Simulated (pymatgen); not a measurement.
# Replacing Na by Li in Na₂Si₂O₅: what the powder lines tell

Na₂Si₂O₅ (space group Pca2₁, No. 29), a = 9.536 Å, b = 5.651 Å and c = 8.464 Å (computed by DFT). Kinematic patterns for Ag Kα radiation (0.5609 Å), with 10 %, 20 % and 30 % of the Na atoms replaced at random by Li. Each pattern is scaled to its strongest line.

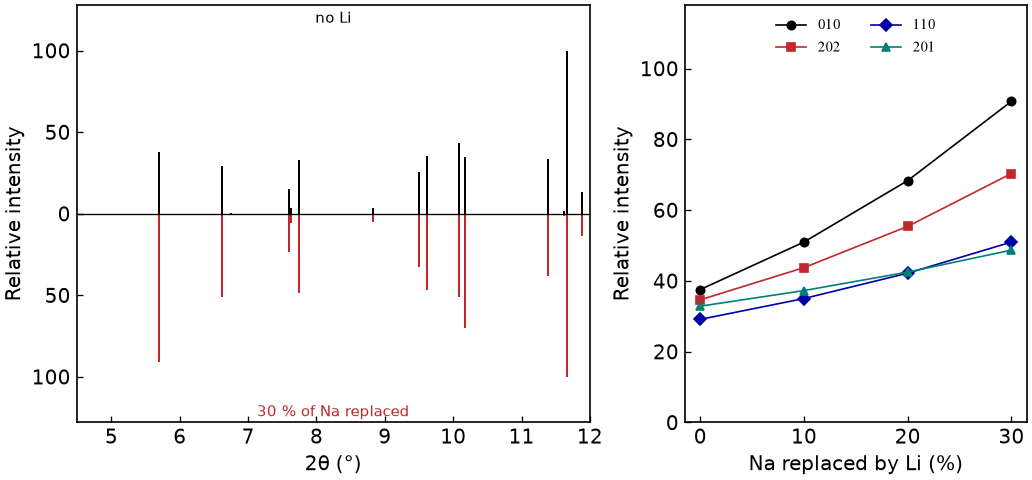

(010) at 5.69° changes most, from 38 % of the strongest line to 91 %. Li has 3 electrons, Na 11, so the site scatters X-rays less strongly, and lines in which it adds to or cancels the other atoms grow or fade. The cell was kept fixed, so the lines stay where they are; in a real solid solution the lattice constants would change too and shift them. The structure is taken as given: this run doesn't tell whether it is the form that the compound takes at room conditions.

Run times and hardware (pymatgen, X-ray powder pattern, Na2Si2O5): 4 runs, 2.3 to 2.5 s each, on 1 thread of Arm Neoverse N1, shared host.
